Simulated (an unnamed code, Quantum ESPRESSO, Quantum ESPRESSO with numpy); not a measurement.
# KBr: band edges in two programs, part 2 of 4

How far can the band-edge numbers of KBr be trusted? Compute them twice, with different programs.

Quantum ESPRESSO 7.5 and the unnamed code; DFT LDA, scalar-relativistic, plane waves, PseudoDojo norm-conserving pseudopotentials.

So far, gap on the ground-state mesh (eV): step 2 (ground state, Quantum ESPRESSO) 4.03.

## 3. Bands over the whole zone, Quantum ESPRESSO

Transport needs the bands over the whole zone. They are solved at fixed density on 18×18×18 points, with empty bands.

The input, nscf.in:

```
&CONTROL
  verbosity = 'high'
  calculation = 'nscf'
  prefix      = 'x'
  outdir      = './tmp'
  pseudo_dir  = './pseudo'
/
&SYSTEM
  nbnd = 16
  ibrav       = 0
  nat         = 2
  ntyp        = 2
  ecutwfc     = 72.0
  occupations = 'fixed'
/
&ELECTRONS
  diago_full_acc = .true.
  diago_thr_init = 1.0d-9
  conv_thr         = 1.0d-12
  mixing_beta      = 0.7
  electron_maxstep = 100
/
ATOMIC_SPECIES
 K      39.0983  K.upf
 Br     79.9040  Br.upf
CELL_PARAMETERS angstrom
     3.827325953    0.000000000    0.000000000
     0.000000000    3.827325953    0.000000000
     0.000000000    0.000000000    3.827325953
ATOMIC_POSITIONS crystal
 K      0.000000000   0.000000000   0.000000000
 Br     0.500000000   0.500000000   0.500000000
K_POINTS automatic
 18 18 18 0 0 0
```

Command:

```bash
> OMP_NUM_THREADS=1 mpirun -n 4 pw.x -nk 4 -in nscf.in > nscf.out
```

Output:

```text
[banner, memory and clock lines left out]
Program PWSCF v.7.5

     Atomic positions and unit cell read from directory:
     ./tmp/x.save/

     Message from routine setup:
     using ibrav=0 with symmetry is DISCOURAGED, use correct ibrav instead

     G-vector sticks info

     bravais-lattice index     =            0
     lattice parameter (alat)  =       7.2326  a.u.
     unit-cell volume          =     378.3406 (a.u.)^3
     number of atoms/cell      =            2
     number of atomic types    =            2
     number of electrons       =        16.00
     number of Kohn-Sham states=           16
     kinetic-energy cutoff     =      72.0000  Ry
     charge density cutoff     =     288.0000  Ry
     Exchange-correlation= SLA  PW   NOGX NOGC
                           (   1   4   0   0   0   0   0)

     celldm(1)=   7.232598  celldm(2)=   0.000000  celldm(3)=   0.000000
     celldm(4)=   0.000000  celldm(5)=   0.000000  celldm(6)=   0.000000

     crystal axes: (cart. coord. in units of alat)
               a(1) = (   1.000000   0.000000   0.000000 )
               a(2) = (   0.000000   1.000000   0.000000 )
               a(3) = (   0.000000   0.000000   1.000000 )

     reciprocal axes: (cart. coord. in units 2 pi/alat)
               b(1) = (  1.000000  0.000000  0.000000 )
               b(2) = (  0.000000  1.000000  0.000000 )
               b(3) = (  0.000000  0.000000  1.000000 )

     PseudoPot. # 1 for K  read from file:
     ./pseudo/K.upf
     Pseudo is Norm-conserving + core correction, Zval =  9.0
     Using radial grid of 2170 points,  6 beta functions with:
                l(1) =   0
                l(2) =   0
                l(3) =   1
                l(4) =   1
                l(5) =   2
                l(6) =   2

     PseudoPot. # 2 for Br read from file:
     ./pseudo/Br.upf
     Pseudo is Norm-conserving + core correction, Zval =  7.0
     Using radial grid of 1084 points,  6 beta functions with:
                l(1) =   0
                l(2) =   0
                l(3) =   1
                l(4) =   1
                l(5) =   2
                l(6) =   2

     atomic species   valence    mass     pseudopotential
     K                 9.00    39.09830     K ( 1.00)
     Br                7.00    79.90400     Br( 1.00)

     48 Sym. Ops., with inversion, found

   Cartesian axes

     site n.     atom                  positions (alat units)
         1        K      tau(   1) = (   0.0000000   0.0000000   0.0000000  )
         2        Br     tau(   2) = (   0.5000000   0.5000000   0.5000000  )

   Crystallographic axes

     site n.     atom                  positions (cryst. coord.)
         1        K      tau(   1) = (  0.0000000  0.0000000  0.0000000  )
         2        Br     tau(   2) = (  0.5000000  0.5000000  0.5000000  )

     number of k points=   220
                       cart. coord. in units 2pi/alat
        k(    1) = (   0.0000000   0.0000000   0.0000000), wk =   0.0003429
        k(    2) = (   0.0000000   0.0000000   0.0555556), wk =   0.0020576
        k(    3) = (   0.0000000   0.0000000   0.1111111), wk =   0.0020576
        k(    4) = (   0.0000000   0.0000000   0.1666667), wk =   0.0020576
        k(    5) = (   0.0000000   0.0000000   0.2222222), wk =   0.0020576
        k(    6) = (   0.0000000   0.0000000   0.2777778), wk =   0.0020576
        [...]

                       cryst. coord.
        k(    1) = (   0.0000000   0.0000000   0.0000000), wk =   0.0003429
        k(    2) = (   0.0000000   0.0000000   0.0555556), wk =   0.0020576
        k(    3) = (   0.0000000   0.0000000   0.1111111), wk =   0.0020576
        k(    4) = (   0.0000000   0.0000000   0.1666667), wk =   0.0020576
        k(    5) = (   0.0000000   0.0000000   0.2222222), wk =   0.0020576
        k(    6) = (   0.0000000   0.0000000   0.2777778), wk =   0.0020576
        [...]

     Dense  grid:    31343 G-vectors     FFT dimensions: (  40,  40,  40)

     The potential is recalculated from file :
     ./tmp/x.save/charge-density

     Starting wfcs are    9 randomized atomic wfcs +    7 random wfcs

     Band Structure Calculation
     Davidson diagonalization with overlap

     Computing kpt #:     1  of    55 on this pool

     Computing kpt #:     2  of    55 on this pool

     Computing kpt #:     3  of    55 on this pool

     Computing kpt #:     4  of    55 on this pool

     Computing kpt #:     5  of    55 on this pool

     Computing kpt #:     6  of    55 on this pool

     Computing kpt #:     7  of    55 on this pool

     Computing kpt #:     8  of    55 on this pool

     Computing kpt #:     9  of    55 on this pool

     Computing kpt #:    10  of    55 on this pool

     Computing kpt #:    11  of    55 on this pool

     Computing kpt #:    12  of    55 on this pool

     Computing kpt #:    13  of    55 on this pool

     Computing kpt #:    14  of    55 on this pool

     Computing kpt #:    15  of    55 on this pool

     Computing kpt #:    16  of    55 on this pool

[...]
Computing kpt #:    48  of    55 on this pool

     Computing kpt #:    49  of    55 on this pool

     Computing kpt #:    50  of    55 on this pool

     Computing kpt #:    51  of    55 on this pool

     Computing kpt #:    52  of    55 on this pool

     Computing kpt #:    53  of    55 on this pool

     Computing kpt #:    54  of    55 on this pool

     Computing kpt #:    55  of    55 on this pool

     ethr =  1.00E-09,  avg # of iterations = 47.3

     End of band structure calculation

          k = 0.0000 0.0000 0.0000 (  3887 PWs)   bands (ev):

   -24.6319  -9.7130  -8.2323  -8.2323  -8.2323   3.1967   3.1967   3.1967
     7.5528   8.8431   8.8431  13.3146  13.3146  13.3146  16.2442  16.2442

          k = 0.0000 0.0000 0.0556 (  3891 PWs)   bands (ev):

   -24.6312  -9.7178  -8.2311  -8.2311  -8.2272   3.0924   3.1962   3.1962
     7.6537   8.8700   8.9336  13.3023  13.3023  13.3297  16.0839  16.2894

          k = 0.0000 0.0000 0.1111 (  3887 PWs)   bands (ev):

   -24.6292  -9.7318  -8.2277  -8.2277  -8.2122   2.8179   3.1946   3.1946
     7.9156   8.9505   9.2020  13.2709  13.2709  13.3742  15.6658  16.4192

          k = 0.0000 0.0000 0.1667 (  3899 PWs)   bands (ev):

   -24.6261  -9.7536  -8.2224  -8.2224  -8.1881   2.4513   3.1921   3.1921
     8.2657   9.0833   9.6250  13.2346  13.2346  13.4449  15.1049  16.5998

     [... levels at further points cut ...]
          k =-0.5000-0.5000-0.5000 (  3912 PWs)   bands (ev):

   -24.5680  -9.1372  -8.4244  -8.4244  -8.4244   1.5746   1.5746   1.5746
    11.0011  11.0011  11.0011  13.3852  13.3852  13.3852  15.0713  15.0713

     highest occupied, lowest unoccupied level (ev):     3.5193    7.5528

     XML data file, pseudopotentials, collected wavefunctions
```

Numbers from this step:

| Quantity | Value |
| --- | --- |
| gap on the band mesh | 4.034 eV |

## 4. Effective masses, Quantum ESPRESSO

The curvature is taken from levels at small steps around each extremum, in 13 directions and at two step lengths.

bands.in, as its differences from nscf.in of step 3:

```diff
@@ -2,3 +2,3 @@
   verbosity = 'high'
-  calculation = 'nscf'
+  calculation = 'bands'
   prefix      = 'x'
@@ -32,3 +32,12 @@
  Br     0.500000000   0.500000000   0.500000000
-K_POINTS automatic
- 18 18 18 0 0 0
+K_POINTS crystal
+ 212
+   0.000000000  0.000000000  0.000000000 1
+   0.004873103  0.000000000  0.000000000 1
+   0.000000000  0.004873103  0.000000000 1
+   0.000000000  0.000000000  0.004873103 1
+   0.003445804  0.003445804  0.000000000 1
+   0.003445804 -0.003445804  0.000000000 1
+   0.003445804  0.000000000  0.003445804 1
+   0.003445804  0.000000000 -0.003445804 1
+      [... 204 more points cut here ...]
```

Command:

```bash
> OMP_NUM_THREADS=1 mpirun -n 4 pw.x -nk 4 -in bands.in > bands.out
```

Output:

```text
[banner, memory and clock lines left out]
Program PWSCF v.7.5

     Atomic positions and unit cell read from directory:
     ./tmp/x.save/

     Message from routine setup:
     using ibrav=0 with symmetry is DISCOURAGED, use correct ibrav instead

     G-vector sticks info

     bravais-lattice index     =            0
     lattice parameter (alat)  =       7.2326  a.u.
     unit-cell volume          =     378.3406 (a.u.)^3
     number of atoms/cell      =            2
     number of atomic types    =            2
     number of electrons       =        16.00
     number of Kohn-Sham states=           16
     kinetic-energy cutoff     =      72.0000  Ry
     charge density cutoff     =     288.0000  Ry
     Exchange-correlation= SLA  PW   NOGX NOGC
                           (   1   4   0   0   0   0   0)

     celldm(1)=   7.232598  celldm(2)=   0.000000  celldm(3)=   0.000000
     celldm(4)=   0.000000  celldm(5)=   0.000000  celldm(6)=   0.000000

     crystal axes: (cart. coord. in units of alat)
               a(1) = (   1.000000   0.000000   0.000000 )
               a(2) = (   0.000000   1.000000   0.000000 )
               a(3) = (   0.000000   0.000000   1.000000 )

     reciprocal axes: (cart. coord. in units 2 pi/alat)
               b(1) = (  1.000000  0.000000  0.000000 )
               b(2) = (  0.000000  1.000000  0.000000 )
               b(3) = (  0.000000  0.000000  1.000000 )

     PseudoPot. # 1 for K  read from file:
     ./pseudo/K.upf
     Pseudo is Norm-conserving + core correction, Zval =  9.0
     Using radial grid of 2170 points,  6 beta functions with:
                l(1) =   0
                l(2) =   0
                l(3) =   1
                l(4) =   1
                l(5) =   2
                l(6) =   2

     PseudoPot. # 2 for Br read from file:
     ./pseudo/Br.upf
     Pseudo is Norm-conserving + core correction, Zval =  7.0
     Using radial grid of 1084 points,  6 beta functions with:
                l(1) =   0
                l(2) =   0
                l(3) =   1
                l(4) =   1
                l(5) =   2
                l(6) =   2

     atomic species   valence    mass     pseudopotential
     K                 9.00    39.09830     K ( 1.00)
     Br                7.00    79.90400     Br( 1.00)

     48 Sym. Ops., with inversion, found

   Cartesian axes

     site n.     atom                  positions (alat units)
         1        K      tau(   1) = (   0.0000000   0.0000000   0.0000000  )
         2        Br     tau(   2) = (   0.5000000   0.5000000   0.5000000  )

   Crystallographic axes

     site n.     atom                  positions (cryst. coord.)
         1        K      tau(   1) = (  0.0000000  0.0000000  0.0000000  )
         2        Br     tau(   2) = (  0.5000000  0.5000000  0.5000000  )

     number of k points=   212
                       cart. coord. in units 2pi/alat
        k(    1) = (   0.0000000   0.0000000   0.0000000), wk =   0.0094340
        k(    2) = (   0.0048731   0.0000000   0.0000000), wk =   0.0094340
        k(    3) = (   0.0000000   0.0048731   0.0000000), wk =   0.0094340
        k(    4) = (   0.0000000   0.0000000   0.0048731), wk =   0.0094340
        k(    5) = (   0.0034458   0.0034458   0.0000000), wk =   0.0094340
        k(    6) = (   0.0034458  -0.0034458   0.0000000), wk =   0.0094340
        [...]

                       cryst. coord.
        k(    1) = (   0.0000000   0.0000000   0.0000000), wk =   0.0094340
        k(    2) = (   0.0048731   0.0000000   0.0000000), wk =   0.0094340
        k(    3) = (   0.0000000   0.0048731   0.0000000), wk =   0.0094340
        k(    4) = (   0.0000000   0.0000000   0.0048731), wk =   0.0094340
        k(    5) = (   0.0034458   0.0034458   0.0000000), wk =   0.0094340
        k(    6) = (   0.0034458  -0.0034458   0.0000000), wk =   0.0094340
        [...]

     Dense  grid:    31343 G-vectors     FFT dimensions: (  40,  40,  40)

     The potential is recalculated from file :
     ./tmp/x.save/charge-density

     Starting wfcs are    9 randomized atomic wfcs +    7 random wfcs

     Band Structure Calculation
     Davidson diagonalization with overlap

     Computing kpt #:     1  of    53 on this pool

     Computing kpt #:     2  of    53 on this pool

     Computing kpt #:     3  of    53 on this pool

     Computing kpt #:     4  of    53 on this pool

     Computing kpt #:     5  of    53 on this pool

     Computing kpt #:     6  of    53 on this pool

     Computing kpt #:     7  of    53 on this pool

     Computing kpt #:     8  of    53 on this pool

     Computing kpt #:     9  of    53 on this pool

     Computing kpt #:    10  of    53 on this pool

     Computing kpt #:    11  of    53 on this pool

     Computing kpt #:    12  of    53 on this pool

     Computing kpt #:    13  of    53 on this pool

     Computing kpt #:    14  of    53 on this pool

     Computing kpt #:    15  of    53 on this pool

     Computing kpt #:    16  of    53 on this pool

[...]
Computing kpt #:    46  of    53 on this pool

     Computing kpt #:    47  of    53 on this pool

     Computing kpt #:    48  of    53 on this pool

     Computing kpt #:    49  of    53 on this pool

     Computing kpt #:    50  of    53 on this pool

     Computing kpt #:    51  of    53 on this pool

     Computing kpt #:    52  of    53 on this pool

     Computing kpt #:    53  of    53 on this pool

     ethr =  1.00E-09,  avg # of iterations = 36.6

     End of band structure calculation

          k = 0.0000 0.0000 0.0000 (  3887 PWs)   bands (ev):

   -24.6319  -9.7130  -8.2323  -8.2323  -8.2323   3.1967   3.1967   3.1967
     7.5528   8.8431   8.8431  13.3146  13.3146  13.3146  16.2442  16.2442

          k = 0.0049 0.0000 0.0000 (  3887 PWs)   bands (ev):

   -24.6318  -9.7130  -8.2322  -8.2322  -8.2322   3.1959   3.1967   3.1967
     7.5536   8.8433   8.8438  13.3145  13.3145  13.3147  16.2429  16.2446

          k = 0.0000 0.0049 0.0000 (  3887 PWs)   bands (ev):

   -24.6318  -9.7130  -8.2322  -8.2322  -8.2322   3.1959   3.1967   3.1967
     7.5536   8.8433   8.8438  13.3145  13.3145  13.3147  16.2429  16.2446

          k = 0.0000 0.0000 0.0049 (  3887 PWs)   bands (ev):

   -24.6318  -9.7130  -8.2322  -8.2322  -8.2322   3.1959   3.1967   3.1967
     7.5536   8.8433   8.8438  13.3145  13.3145  13.3147  16.2429  16.2446

     [... levels at further points cut ...]
          k = 0.0106-0.0106-0.0106 (  3887 PWs)   bands (ev):

   -24.6318  -9.7135  -8.2325  -8.2325  -8.2309   3.1900   3.1942   3.1942
     7.5641   8.8494   8.8494  13.3111  13.3111  13.3203  16.2377  16.2377

     XML data file, pseudopotentials, collected wavefunctions
```

This step gave:

* gap: 4.034 eV
* least direct gap at the extrema: 4.356 eV

Principal masses from central differences at 0.008 and 0.03 1/Å; none where several bands meet, where no mass tensor could be fitted or where the gap at the point is too small for a parabola; 0.04 and 0.08 1/Å away from Γ, extrapolated to zero step, since the plane-wave count jumps with k. Band extrema:

```tsv
band	point	k1	k2	k3	valleys in the zone	degeneracy	E - E_VBM (eV)	direct gap there (eV)	m1 (m_e)	m2 (m_e)	m3 (m_e)	DOS mass of one valley (m_e)	conductivity mass (m_e)	non-parabolicity (1/eV)
conduction	Γ	0	0	0	1	1	4.034	4.356	0.301	0.301	0.301	0.301	0.301	-
conduction	M	0	-0.5	-0.5	3	1	4.893	4.893	0.486	0.486	0.566	0.512	0.51	-
valence	M	0	-0.5	-0.5	3	1	0	4.893	0.377	2.73	2.73	1.41	0.885	-
valence	Γ	0	0	0	1	3	-0.3226	4.356	-	-	-	-	-	-
```

Cartesian directions of the cell. Directional masses, by row:

```tsv
band	point	branch from the edge	offset from the edge (eV)	m along 100 (m_e)	m along 010 (m_e)	m along 001 (m_e)	m along 110 (m_e)	m along 101 (m_e)	m along 011 (m_e)	m along 111 (m_e)
conduction	Γ	1	0	0.301	0.301	0.301	0.301	0.301	0.301	0.301
conduction	M	1	0	0.566	0.486	0.486	0.523	0.523	0.486	0.51
valence	M	1	0	0.377	2.73	2.73	0.662	0.662	2.73	0.885
valence	Γ	1	0	60	60	60	-	-	-	1.36
valence	Γ	2	0	60	60	60	0.913	0.913	0.913	1.36
valence	Γ	3	0	0.293	0.293	0.293	0.429	0.429	0.429	0.507
```

The refined gap is 4.034 eV, within a few meV of the value on the ground-state mesh.

## 5. Transport from the interpolated bands, Quantum ESPRESSO

Boltzmann transport with one relaxation time: doping only moves the chemical potential, and τ drops out of the Seebeck and Hall coefficients.

This step: DFT LDA, scalar-relativistic, plane waves, PseudoDojo norm-conserving pseudopotentials (Quantum ESPRESSO with numpy post-processing).

Numbers from this step:

```yaml
hole_density_of_states_mass_at_300_k: 3.13 m_e, all valleys
electron_density_of_states_mass_at_300_k: 0.305 m_e, all valleys; rough where light
gap_used: 4.034 eV
```

Mean of the diagonal. Seebeck coefficient against n-type doping:

```tsv
n-type doping (cm^-3)	300 K (μV/K)	600 K (μV/K)	900 K (μV/K)
1.0e17	-539	-630	-684
1.0e18	-342	-432	-486
3.0e18	-251	-339	-392
1.0e19	-159	-240	-291
3.0e19	-90.8	-157	-204
1.0e20	-44.2	-85.2	-121
3.0e20	-22.6	-45	-68
1.0e21	-19.8	-38.5	-
```

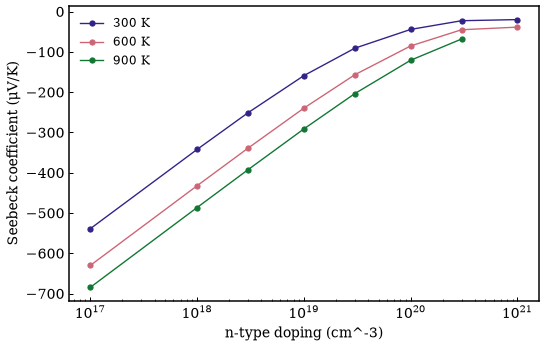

Seebeck coefficient against n-type doping.

Mean of the diagonal. Table of Seebeck coefficient by p-type doping:

```tsv
p-type doping (cm^-3)	300 K (μV/K)	600 K (μV/K)	900 K (μV/K)
1.0e17	842	952	1025
1.0e18	643	753	826
3.0e18	549	659	732
1.0e19	445	555	628
3.0e19	352	461	534
1.0e20	253	359	431
3.0e20	170	270	339
1.0e21	98.9	184	245
```

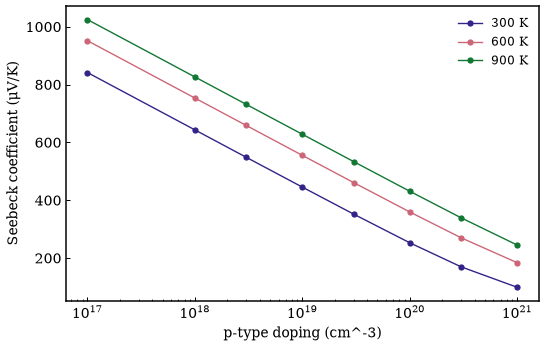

Seebeck coefficient against p-type doping.

Settings: bands on 18×18×18 points, 1452 star functions (5 a point), sums on 105×105×105; no shift of the gap.

The thermal density-of-states mass of electrons, 0.30 mₑ, agrees with 0.30 mₑ from the curvature and the valley count.

## 6. Deformation potentials, Quantum ESPRESSO

Levels of different cells share no zero. Differences between bands need none; single edges are taken against the potential at the nuclei and a deep semicore band.

Numbers from this step:

| Quantity | Value |
| --- | --- |
| bulk modulus | 24.6 GPa |
| conduction volume potential | -3.208 eV, from the deepest semicore band |
| valence volume potential | 0.772 eV, from the deepest semicore band |
| C11 | 54.4 GPa |
| C12 | 9.5 GPa |
| C44 | 8.9 GPa |
| effective acoustic potentials | 3.21 eV, electrons, as the scattering model takes them: the volume part, with a shear part where a uniaxial potential or b and d were obtained; below cubic symmetry the r.m.s. over the strain directions that were run, each counted once |
| volume deformation potential of the gap | -3.979 eV, dE_gap/dlnV |
| pressure coefficient of the gap | 162 meV/GPa |

Central differences at +-0.01; hydro per unit volume strain; trig: xy = yz = xz; mean over a degenerate set; potential at the nuclei: smooth potential under a Gaussian of 0.2 Å, mean over atoms; neither reference gives absolute potentials. Deformation, by row:

```tsv
strain	band	point	kx (Å⁻¹)	ky (Å⁻¹)	kz (Å⁻¹)	dE/d(strain), from the electrostatic potential at the nuclei (eV)	the same from the deepest semicore band (eV)	lowest branch less the mean (eV)	highest branch less the mean (eV)
hydro	conduction	Γ	0	0	0	-3.931	-3.208	-	-
hydro	valence	M	0	-0.821	-0.821	0.048	0.772	-	-
zz	conduction	Γ	0	0	0	-3.924	-3.199	-	-
zz	valence	M	0	-0.821	-0.821	1.952	2.678	-	-
zz	valence	M	-0.821	-0.821	0	-3.768	-3.042	-	-
trig	conduction	Γ	0	0	0	0.025	0.023	-	-
trig	valence	M	0	-0.821	-0.821	-0.001	-0.003	-	-
```

One per cent more volume, by uniform scaling, moves the gap of 4.03 eV by -40 meV.

(Part 2 of 4 ends here.)

[Launcher and loader lines and one remark on files are left out of these logs.]

[Logs are printed without paths, hosts, clocks, repeated set-up lines and the standing remarks that a program may print on its own settings, such as how far it seeks lower states.]

[Hosts, paths, dates, database ids (printed as entryN), source tags and the programs' standing remarks are cut or masked in the printed files.]
